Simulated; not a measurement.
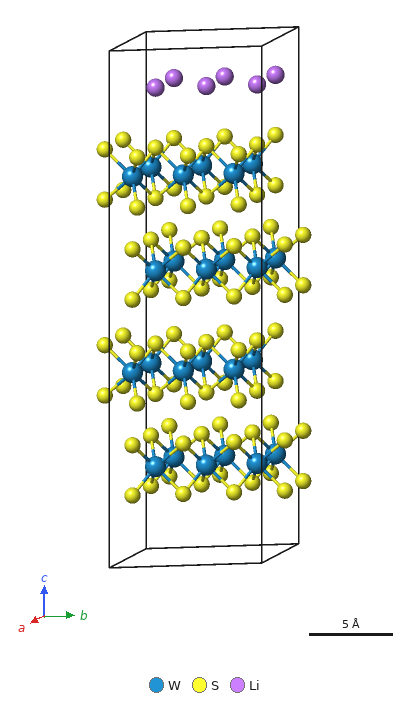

The structure as given in the input (ball-and-stick view of the 2 × 3 repeat of the cell, with the vacuum cut short, seen slightly off an axis; bonded neighbours outside the cell are drawn too).

**LiW₄S₈ (charge +1): geometry relaxation (part 1 of 3)**

- system: LiW₄S₈ (defect cell, 13 atoms in the cell, total charge +1)
- method: DFT LDA, scalar-relativistic, plane waves, PAW, PAW set soft_1, no spin polarisation

The structure derives from a Materials Project entry.

**The input**
```yaml
crystal:
  lattice:
    - [3.1263096192, 0.0, 0.0]
    - [-1.5631548096, 2.7074635503, 0.0]
    - [0.0, 0.0, 35.284114782]
  atoms:
    - { symbol: W, position: [0.6666666667, 0.3333333333, 0.4138173528] }
    - { symbol: W, position: [0.6666666667, 0.3333333333, 0.7584076039] }
    - { symbol: W, position: [0.3333333333, 0.6666666667, 0.2415923961] }
    - { symbol: W, position: [0.3333333333, 0.6666666667, 0.5861826472] }
    - { symbol: S, position: [0.6666666667, 0.3333333333, 0.1973791553] }
    - { symbol: S, position: [0.6666666667, 0.3333333333, 0.541901565] }
    - { symbol: S, position: [0.3333333333, 0.6666666667, 0.3695362285] }
    - { symbol: S, position: [0.3333333333, 0.6666666667, 0.7141196879] }
    - { symbol: S, position: [0.6666666667, 0.3333333333, 0.2858803121] }
    - { symbol: S, position: [0.6666666667, 0.3333333333, 0.6304637715] }
    - { symbol: S, position: [0.3333333333, 0.6666666667, 0.458098435] }
    - { symbol: S, position: [0.3333333333, 0.6666666667, 0.8026208447] }
    - { symbol: Li, position: [0.3333333333, 0.6666666667, -0.0917409372] }
total_charge: 1
basis:
  ecutwfc: 420
kpoints:
  mp_grid: { grid: [9, 9, 1] }
hamiltonian:
  xc: lda
  pseudopotentials: { kind: paw, paw: { folder: soft_1 } }
scf:
  occupations: { method: gaussian, width: 0.05 }
output:
  forces: true
  stress: true
  eigenvalues: true
  write_density: true
  write_potential: true
  elf: true
  volumetric_format: npy
relax:
  adjacent_minimum: "off"
  f_tol: 0.03
  max_steps: 40
```

Hardware: 4 threads of Arm Neoverse N1, 98 GiB of memory available, shared host.

Launched with:
```bash
dft run input.yaml --threads 4 --pin off --max-ram 8192MiB --backend cpu --events-out ev --progress --plain --runs-dir out
```

**Output**
```
Warning: [file] the record states the generating functional pbe (its physics header spells it `PBE`), which answers neither for hamiltonian.xc's functional nor for the lda family's — results may be inconsistent (PPs are generated against a specific XC)
Warning: [file] the record states the generating functional pbe (its physics header spells it `PBE`), which answers neither for hamiltonian.xc's functional nor for the lda family's — results may be inconsistent (PPs are generated against a specific XC)
Warning: [file] the record states the generating functional pbe (its physics header spells it `PBE`), which answers neither for hamiltonian.xc's functional nor for the lda family's — results may be inconsistent (PPs are generated against a specific XC)
Warning: output.stress: scf.convergence.dr2_threshold = 1e-7 eV (the SCF's general default) is looser than the 1.3e-9 eV advised for a printed stress (1e-10 eV for each atom of the cell: 13). What an SCF threshold leaves in a stress goes as its square root, and in the free energy as the threshold itself, and one threshold admits the most on a small cell: of the crystals measured, under no hybrid functional and no lock of the moments, on runs that ended without the residual-converged pass, on stresses that held no estimate of that error, the worst erred by over 100 MPa in a component at 1e-7 eV an atom and by under 5 at 1e-10. Every solve of this run answers to scf.convergence.dr2_threshold, and the tensor of one is reported: a single SCF on the reported geometry and on this run's grids (its basis.xc_grid and basis.ecutrho_ratio typed), with scf.convergence.dr2_threshold at 1.3e-9 eV or tighter, prints it and tightens no other solve. Else set scf.convergence.dr2_threshold to 1.3e-9 eV or tighter. The threshold is an SCF's pass mark: one that does not reach it within its budget of iterations ends unconverged, or closes short of it on a stop that the run arms, and scf.convergence.dr2_threshold's page says what that costs each kind of run
Engine: dft, aarch64-unknown-linux-gnu
Pseudopotentials: kind: paw
Pseudopotential: W, paw, valence charge 14, recommended cutoff 420 eV (normal), [file]
Pseudopotential: S, paw, valence charge 6, recommended cutoff 420 eV (normal), [file]
Pseudopotential: Li, paw, valence charge 3, recommended cutoff 420 eV (normal), [file]
Functional definition: SPW92
  exchange = slater_x
  correlation = pw_c
Crystal: 13 atoms, lattice volume = 298.658 Å³
Basis set: ecut = 420 eV, 5769 PW (Γ)
Bands: 66, of which v1, the nominal top of the filled ones, is band 53 counted from 1 (52 counted from 0)
Symmetry: 6 space group operations
Space group: P3m1 (ITA 156), of the structure as read, at distance tolerance 6.7e-5 Å
k-points: 12 of 81 (time reversal used)
Non-local potential: W, projectors of the file, l = 0: 3, l = 1: 2, l = 2: 2, l = 3: 1
Non-local potential: S, projectors of the file, l = 0: 2, l = 1: 2, l = 2: 1
Non-local potential: Li, projectors of the file, l = 0: 3, l = 1: 2, l = 2: 1
PAW form: soft (Blöchl's): semilocal exchange-correlation on the pseudo side does not see the compensation charge
PAW frozen core: W, regenerated for the run's functional, and the local potential with it (the file was generated under x = pbe(κ = 0.804, μ = 0.2195149727645171), c = pbe(β = 0.06672455060314922))
PAW frozen core: S, regenerated for the run's functional, and the local potential with it (the file was generated under x = pbe(κ = 0.804, μ = 0.2195149727645171), c = pbe(β = 0.06672455060314922))
PAW one-centre angular grid: W, 590 points (default); XC on 64 Gauss nodes
PAW one-centre angular grid: S, 110 points (default); XC on 64 Gauss nodes
PAW one-centre angular grid: Li, 110 points (default); XC on 64 Gauss nodes
Initial wavefunctions: pseudopotential atomic-orbital guess
Functional: x = slater, c = lda
SCF iter   1: F=—  HF=-47799.876041 eV  |F-HF|=—  |Δ(HF+E_count)|=         —  Δρ=2.04e-1  dr2=8.62e3  ethr=3.10e-3  ⟨swp⟩=21.9  Hψ=7284  notcnv=0  defer=12
preconditioner: auto → LDOS  [metal: Δε(μ)=0.025 eV  Ē_g=9.782 eV  σ=0.050 eV  W_gap=0.27  n_scr=24 (ndim 8)  ℏωp=18.2 eV  f_vac=0.202  D(μ)=9.68/eV (n_scr^D=68)  β→1.0]
SCF iter   2: F=—  HF=-74748.740508 eV  |F-HF|=—  |Δ(HF+E_count)|=    2.69e4  Δρ=1.29e0  dr2=3.98e5  ethr=3.10e-3  ⟨swp⟩=46.0  Hψ=43912  notcnv=127  defer=147  recentre
SCF iter   3: F=—  HF=-48061.741639 eV  |F-HF|=—  |Δ(HF+E_count)|=    2.67e4  Δρ=3.46e-1  dr2=4.80e4  ethr=3.10e-3  ⟨swp⟩=33.5  Hψ=24962  notcnv=0  defer=98
SCF iter   4: F=—  HF=-47743.393624 eV  |F-HF|=—  |Δ(HF+E_count)|=    3.18e2  Δρ=1.40e-1  dr2=2.18e3  ethr=3.10e-3  ⟨swp⟩=26.1  Hψ=15194  notcnv=0  defer=89
SCF iter   5: F=—  HF=-47711.913993 eV  |F-HF|=—  |Δ(HF+E_count)|=    3.15e1  Δρ=8.80e-2  dr2=7.77e2  ethr=3.10e-3  ⟨swp⟩=10.2  Hψ=3525  notcnv=0  defer=78
SCF iter   6: F=—  HF=-47703.279473 eV  |F-HF|=—  |Δ(HF+E_count)|=    8.63e0  Δρ=5.53e-2  dr2=1.95e2  ethr=3.10e-3  ⟨swp⟩=17.2  Hψ=5301  notcnv=0  defer=84
SCF iter   7: F=—  HF=-47699.436813 eV  |F-HF|=—  |Δ(HF+E_count)|=    3.84e0  Δρ=2.42e-2  dr2=2.17e1  ethr=3.10e-3  ⟨swp⟩=7.6  Hψ=2024  notcnv=0  defer=83
SCF iter   8: F=—  HF=-47700.821030 eV  |F-HF|=—  |Δ(HF+E_count)|=    1.38e0  Δρ=3.88e-2  dr2=1.64e2  ethr=3.10e-3  ⟨swp⟩=9.0  Hψ=2470  notcnv=0  defer=85  recentre
SCF iter   9: F=—  HF=-47699.455368 eV  |F-HF|=—  |Δ(HF+E_count)|=    1.37e0  Δρ=2.63e-2  dr2=1.29e2  ethr=3.10e-3  ⟨swp⟩=7.7  Hψ=1960  notcnv=0  defer=75
SCF iter  10: F=—  HF=-47698.383051 eV  |F-HF|=—  |Δ(HF+E_count)|=    1.07e0  Δρ=1.39e-2  dr2=2.14e1  ethr=3.10e-3  ⟨swp⟩=5.8  Hψ=1342  notcnv=0  defer=68
SCF iter  11: F=—  HF=-47698.076597 eV  |F-HF|=—  |Δ(HF+E_count)|=   3.06e-1  Δρ=9.34e-3  dr2=6.31e0  ethr=3.10e-3  ⟨swp⟩=7.1  Hψ=1900  notcnv=0  defer=71
SCF iter  12: F=—  HF=-47697.865634 eV  |F-HF|=—  |Δ(HF+E_count)|=   2.11e-1  Δρ=5.69e-3  dr2=8.69e-1  ethr=3.10e-3  ⟨swp⟩=2.9  Hψ=872  notcnv=0  defer=75
SCF iter  13: F=—  HF=-47697.810199 eV  |F-HF|=—  |Δ(HF+E_count)|=   5.54e-2  Δρ=2.87e-3  dr2=4.41e-1  ethr=8.20e-4  ⟨swp⟩=5.7  Hψ=1498  notcnv=0  defer=95
SCF iter  14: F=—  HF=-47697.798917 eV  |F-HF|=—  |Δ(HF+E_count)|=   1.13e-2  Δρ=1.91e-3  dr2=2.18e-1  ethr=4.16e-4  ⟨swp⟩=5.4  Hψ=1253  notcnv=0  defer=83
SCF iter  15: F=—  HF=-47697.793742 eV  |F-HF|=—  |Δ(HF+E_count)|=   5.18e-3  Δρ=1.04e-3  dr2=3.32e-2  ethr=2.06e-4  ⟨swp⟩=4.8  Hψ=1247  notcnv=0  defer=83
SCF iter  16: F=—  HF=-47697.794198 eV  |F-HF|=—  |Δ(HF+E_count)|=   4.56e-4  Δρ=9.87e-4  dr2=1.30e-1  ethr=3.13e-5  ⟨swp⟩=3.5  Hψ=985  notcnv=0  defer=76  recentre
SCF iter  17: F=—  HF=-47697.792969 eV  |F-HF|=—  |Δ(HF+E_count)|=   1.23e-3  Δρ=4.14e-4  dr2=1.44e-3  ethr=3.13e-5  ⟨swp⟩=2.6  Hψ=833  notcnv=0  defer=70
SCF iter  18: F=—  HF=-47697.792927 eV  |F-HF|=—  |Δ(HF+E_count)|=   4.20e-5  Δρ=2.11e-4  dr2=5.75e-3  ethr=1.36e-6  ⟨swp⟩=2.6  Hψ=1118  notcnv=0  defer=70
SCF iter  19: F=—  HF=-47697.792882 eV  |F-HF|=—  |Δ(HF+E_count)|=   4.53e-5  Δρ=8.43e-5  dr2=2.19e-4  ethr=1.36e-6  ⟨swp⟩=1.7  Hψ=791  notcnv=0  defer=70
SCF iter  20: F=—  HF=-47697.792884 eV  |F-HF|=—  |Δ(HF+E_count)|=   2.02e-6  Δρ=4.15e-5  dr2=9.36e-5  ethr=2.06e-7  ⟨swp⟩=2.5  Hψ=1063  notcnv=0  defer=70
SCF iter  21: F=-47697.792874 eV  HF=-47697.792883 eV  |F-HF|=8.07e-6  |Δ(HF+E_count)|=   1.55e-6  Δρ=2.07e-5  dr2=8.99e-6  ethr=2.12e-8  ⟨swp⟩=37.2  Hψ=12002  notcnv=0
SCF 1 converged in 21 iterations: F = -47697.792874 eV  dr2 = 8.99e-6
  greatest PAW one-centre occupation: 1.000 electrons in one spin orbital (limit 2), on the Li atom at site 12 (counted from 0), in its partial waves of l = 0
relax step   1: F+E_penalty+E_count = -47697.79287444 eV  Δ(F+E_penalty+E_count) = +0.000e0 eV  max|allowed force component| = 1.435e-1 eV/Å  Δτ_max = 0.0000 Å  (21 SCF iters, dr2 threshold 2.25e-5 eV, accepted)
Initial density: handed on by an earlier stage of this run
Initial wavefunctions: those handed on with the density
SCF iter   1: F=—  HF=-47697.932643 eV  |F-HF|=—  |Δ(HF+E_count)|=         —  Δρ=8.84e-3  dr2=5.38e0  ethr=3.10e-3  ⟨swp⟩=4.8  Hψ=1895  notcnv=0  defer=77
preconditioner: auto → LDOS  [metal: Δε(μ)=0.018 eV  Ē_g=8.293 eV  σ=0.050 eV  W_gap=0.20  n_scr=24 (ndim 8)  ℏωp=18.2 eV  f_vac=0.231  D(μ)=6.33/eV (n_scr^D=20)  β→1.0]
SCF iter   2: F=—  HF=-47698.263140 eV  |F-HF|=—  |Δ(HF+E_count)|=   3.30e-1  Δρ=1.21e-2  dr2=5.27e0  ethr=3.10e-3  ⟨swp⟩=3.9  Hψ=1282  notcnv=0  defer=77
SCF iter   3: F=—  HF=-47697.946255 eV  |F-HF|=—  |Δ(HF+E_count)|=   3.17e-1  Δρ=6.48e-3  dr2=2.05e0  ethr=3.10e-3  ⟨swp⟩=2.9  Hψ=944  notcnv=0  defer=77
SCF iter   4: F=—  HF=-47697.821103 eV  |F-HF|=—  |Δ(HF+E_count)|=   1.25e-1  Δρ=2.51e-3  dr2=2.27e-1  ethr=1.93e-3  ⟨swp⟩=3.0  Hψ=1181  notcnv=0  defer=75
SCF iter   5: F=—  HF=-47697.806551 eV  |F-HF|=—  |Δ(HF+E_count)|=   1.46e-2  Δρ=1.32e-3  dr2=3.62e-2  ethr=2.14e-4  ⟨swp⟩=3.1  Hψ=1184  notcnv=0  defer=83
SCF iter   6: F=—  HF=-47697.804175 eV  |F-HF|=—  |Δ(HF+E_count)|=   2.38e-3  Δρ=5.84e-4  dr2=2.67e-2  ethr=3.41e-5  ⟨swp⟩=2.1  Hψ=1039  notcnv=0  defer=83
SCF iter   7: F=—  HF=-47697.803639 eV  |F-HF|=—  |Δ(HF+E_count)|=   5.36e-4  Δρ=3.68e-4  dr2=1.08e-2  ethr=2.52e-5  ⟨swp⟩=1.1  Hψ=729  notcnv=0  defer=83
SCF iter   8: F=—  HF=-47697.803452 eV  |F-HF|=—  |Δ(HF+E_count)|=   1.87e-4  Δρ=2.48e-4  dr2=4.99e-3  ethr=1.02e-5  ⟨swp⟩=1.8  Hψ=814  notcnv=0  defer=83
SCF iter   9: F=—  HF=-47697.803366 eV  |F-HF|=—  |Δ(HF+E_count)|=   8.67e-5  Δρ=1.06e-4  dr2=4.71e-4  ethr=4.71e-6  ⟨swp⟩=1.5  Hψ=786  notcnv=0  defer=83
SCF iter  10: F=—  HF=-47697.803240 eV  |F-HF|=—  |Δ(HF+E_count)|=   1.26e-4  Δρ=5.01e-5  dr2=3.51e-4  ethr=4.45e-7  ⟨swp⟩=1.9  Hψ=959  notcnv=0  defer=83
SCF iter  11: F=—  HF=-47697.803237 eV  |F-HF|=—  |Δ(HF+E_count)|=   2.83e-6  Δρ=2.06e-5  dr2=1.02e-5  ethr=3.31e-7  ⟨swp⟩=1.1  Hψ=719  notcnv=0  defer=83
SCF iter  12: F=—  HF=-47697.803237 eV  |F-HF|=—  |Δ(HF+E_count)|=   2.70e-7  Δρ=1.13e-5  dr2=3.48e-6  ethr=9.60e-9  ⟨swp⟩=2.2  Hψ=1017  notcnv=0  defer=83
SCF iter  13: F=-47697.803237 eV  HF=-47697.803237 eV  |F-HF|=2.68e-7  |Δ(HF+E_count)|=   2.96e-8  Δρ=5.94e-6  dr2=4.61e-7  ethr=1.21e-9  ⟨swp⟩=22.8  Hψ=7913  notcnv=0
SCF 2 converged in 13 iterations: F = -47697.803237 eV  dr2 = 4.61e-7
relax step   2: F+E_penalty+E_count = -47697.80323675 eV  Δ(F+E_penalty+E_count) = -1.036e-2 eV  max|allowed force component| = 6.621e-2 eV/Å  Δτ_max = 0.1127 Å  (13 SCF iters, dr2 threshold 1.29e-6 eV, accepted)
[... from here on the SCF iterations and repeated set-up lines of each step are left out, up to the last step ...]
SCF 3 converged in 15 iterations: F = -47697.828421 eV  dr2 = 6.69e-8
relax step   3: F+E_penalty+E_count = -47697.82842124 eV  Δ(F+E_penalty+E_count) = -2.518e-2 eV  max|allowed force component| = 2.469e-1 eV/Å  Δτ_max = 0.1947 Å  (15 SCF iters, accepted)
SCF 4 converged in 18 iterations: F = -47697.869915 eV  dr2 = 7.36e-6
relax step   4: F+E_penalty+E_count = -47697.86991466 eV  Δ(F+E_penalty+E_count) = -4.149e-2 eV  max|allowed force component| = 3.114e-1 eV/Å  Δτ_max = 0.1929 Å  (18 SCF iters, dr2 threshold 1.30e-5 eV, accepted)
SCF 5 converged in 16 iterations: F = -47697.918028 eV  dr2 = 2.20e-5
relax step   5: F+E_penalty+E_count = -47697.91802828 eV  Δ(F+E_penalty+E_count) = -4.811e-2 eV  max|allowed force component| = 2.752e-1 eV/Å  Δτ_max = 0.1949 Å  (16 SCF iters, dr2 threshold 9.70e-5 eV, accepted)
SCF 6 converged in 17 iterations: F = -47697.932055 eV  dr2 = 2.63e-5
relax step   6: F+E_penalty+E_count = -47697.93205473 eV  Δ(F+E_penalty+E_count) = -1.403e-2 eV  max|allowed force component| = 1.598e-1 eV/Å  Δτ_max = 0.1968 Å  (17 SCF iters, dr2 threshold 5.91e-5 eV, accepted)
SCF 7 converged in 20 iterations: F = -47697.944044 eV  dr2 = 8.03e-7
relax step   7: F+E_penalty+E_count = -47697.94404360 eV  Δ(F+E_penalty+E_count) = -1.199e-2 eV  max|allowed force component| = 8.165e-2 eV/Å  Δτ_max = 0.1925 Å  (20 SCF iters, dr2 threshold 8.60e-6 eV, accepted)
SCF 8 converged in 17 iterations: F = -47697.948157 eV  dr2 = 1.18e-6
relax step   8: F+E_penalty+E_count = -47697.94815718 eV  Δ(F+E_penalty+E_count) = -4.114e-3 eV  max|allowed force component| = 3.832e-2 eV/Å  Δτ_max = 0.0879 Å  (17 SCF iters, dr2 threshold 1.74e-6 eV, accepted)
SCF 9 converged in 24 iterations: F = -47697.957459 eV  dr2 = 4.49e-9
relax step   9: F+E_penalty+E_count = -47697.95745893 eV  Δ(F+E_penalty+E_count) = -9.302e-3 eV  max|allowed force component| = 8.202e-2 eV/Å  Δτ_max = 0.1958 Å  (24 SCF iters, accepted)
SCF 10 converged in 17 iterations: F = -47697.971845 eV  dr2 = 6.92e-7
relax step  10: F+E_penalty+E_count = -47697.97184534 eV  Δ(F+E_penalty+E_count) = -1.439e-2 eV  max|allowed force component| = 1.052e-1 eV/Å  Δτ_max = 0.1916 Å  (17 SCF iters, dr2 threshold 1.48e-6 eV, accepted)
SCF 11 converged in 15 iterations: F = -47697.988481 eV  dr2 = 9.70e-7
relax step  11: F+E_penalty+E_count = -47697.98848143 eV  Δ(F+E_penalty+E_count) = -1.664e-2 eV  max|allowed force component| = 5.712e-2 eV/Å  Δτ_max = 0.1931 Å  (15 SCF iters, dr2 threshold 1.11e-5 eV, accepted)
SCF 12 converged in 18 iterations: F = -47698.004754 eV  dr2 = 1.83e-7
relax step  12: F+E_penalty+E_count = -47698.00475376 eV  Δ(F+E_penalty+E_count) = -1.627e-2 eV  max|allowed force component| = 4.748e-2 eV/Å  Δτ_max = 0.1950 Å  (18 SCF iters, dr2 threshold 9.61e-7 eV, accepted)
SCF 13 converged in 26 iterations: F = -47698.020517 eV  dr2 = 3.22e-10
relax step  13: F+E_penalty+E_count = -47698.02051744 eV  Δ(F+E_penalty+E_count) = -1.576e-2 eV  max|allowed force component| = 3.942e-2 eV/Å  Δτ_max = 0.1916 Å  (26 SCF iters, accepted)
SCF 14 converged in 20 iterations: F = -47698.034319 eV  dr2 = 1.25e-7
relax step  14: F+E_penalty+E_count = -47698.03431868 eV  Δ(F+E_penalty+E_count) = -1.380e-2 eV  max|allowed force component| = 3.738e-2 eV/Å  Δτ_max = 0.1935 Å  (20 SCF iters, dr2 threshold 1.07e-6 eV, accepted)
SCF 15 converged in 20 iterations: F = -47698.045897 eV  dr2 = 5.33e-9
relax step  15: F+E_penalty+E_count = -47698.04589663 eV  Δ(F+E_penalty+E_count) = -1.158e-2 eV  max|allowed force component| = 2.494e-2 eV/Å  Δτ_max = 0.1923 Å  (20 SCF iters, dr2 threshold 9.63e-7 eV, accepted)
SCF 16 converged in 2 iterations: F = -47698.045897 eV  dr2 = 2.05e-9
relax step  16: F+E_penalty+E_count = -47698.04589664 eV  Δ(F+E_penalty+E_count) = -3.318e-9 eV  max|allowed force component| = 2.494e-2 eV/Å  Δτ_max = 0.0000 Å  (2 SCF iters, accepted)
SCF 17 converged in 22 iterations: F = -47698.054766 eV  dr2 = 3.02e-10
relax step  17: F+E_penalty+E_count = -47698.05476601 eV  Δ(F+E_penalty+E_count) = -8.869e-3 eV  max|allowed force component| = 1.605e-2 eV/Å  Δτ_max = 0.1957 Å  (22 SCF iters, accepted)
SCF 18 converged in 20 iterations: F = -47698.060466 eV  dr2 = 9.96e-9
relax step  18: F+E_penalty+E_count = -47698.06046631 eV  Δ(F+E_penalty+E_count) = -5.700e-3 eV  max|allowed force component| = 8.067e-3 eV/Å  Δτ_max = 0.1952 Å  (20 SCF iters, accepted)
```

Time and hardware: the LDA relaxation behind this (13 atoms in its input) took 7.8 min of wall time on 4 threads of Arm Neoverse N1. The machine was shared with other jobs. The program was a development build.
